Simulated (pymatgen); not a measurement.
# Two forms of CsCdBr₃ told apart by their powder lines

CsCdBr₃ is shown here in two structures: hexagonal P6₃/mmc with a = 7.861 Å and c = 6.726 Å, and hexagonal P6₃mc with a = 7.728 Å and c = 6.742 Å. Both patterns are computed, not measured: kinematic X-ray intensities for Cu Kα₁ radiation (1.5406 Å) from 0° to 55°, with B factors of 0.6 to 0.7 Å² and neutral spherical atoms. Lines under 1 % of the strongest are left out.

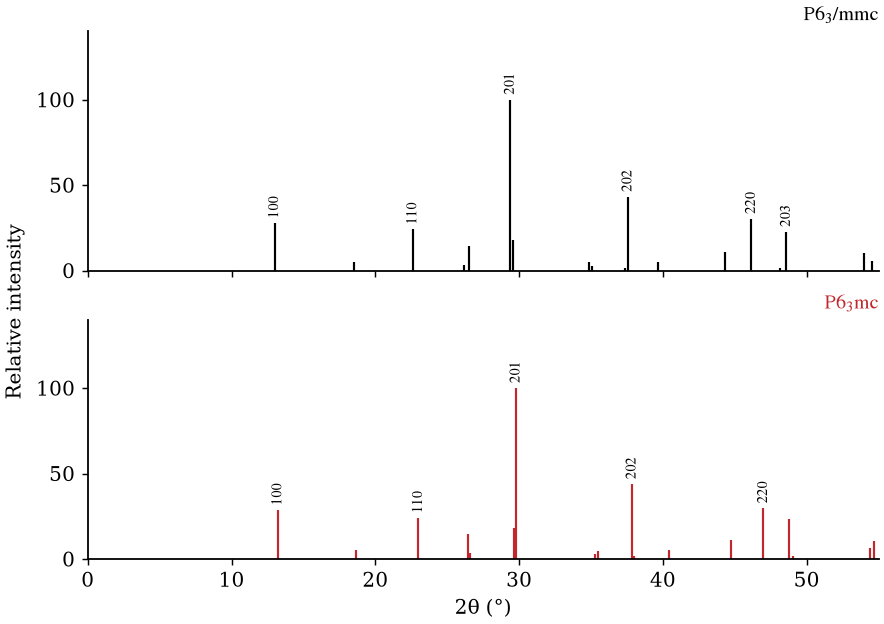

A line at 46.15° (30 %) points to P6₃/mmc: P6₃mc has none within 0.6° of it. The P6₃/mmc form takes 36.0 Å³ an atom, the P6₃mc form 34.9 Å³. The simulation doesn't tell which of the two is stable.

What the underlying runs cost (pymatgen, X-ray powder pattern, CsCdBr3): 2 runs, 1.1 to 1.5 s each, on 1 thread of Arm Neoverse V2, shared host.
